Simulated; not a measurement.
# Bands of ZrO₂ along high-symmetry lines

ZrO₂ in the tetragonal space group P4₂/mnm, with a = 4.851 Å and c = 3.240 Å. The bands below were computed with r²SCAN (a plane-wave cutoff of 600 eV and 4 × 4 × 6 k-points). Dots are the computed points. Zero is the top of the valence band.

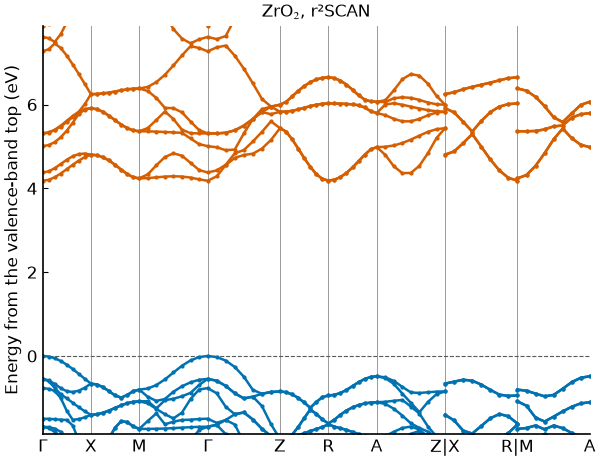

## Read from the plot

1. Where on the path does the valence band peak?
2. Where does the lowest empty state lie?
3. Is the gap on this path direct, and how large is it?

## Answers

1. At Γ.
2. At Γ. Another minimum, at R, lies only 5 meV higher.
3. Direct, 4.18 eV.

This is not the usual form of ZrO₂, which has the space group P2₁/c.

The run (SCF, dense-mesh levels and bands, from a saved state, r2SCAN, ZrO2, 6 atoms, k-mesh 4×4×6, cutoff 600 eV, dense mesh 10×10×14) took 13 s on 4 threads of Arm Neoverse V1, shared host. The earlier runs whose files it reads are not counted.
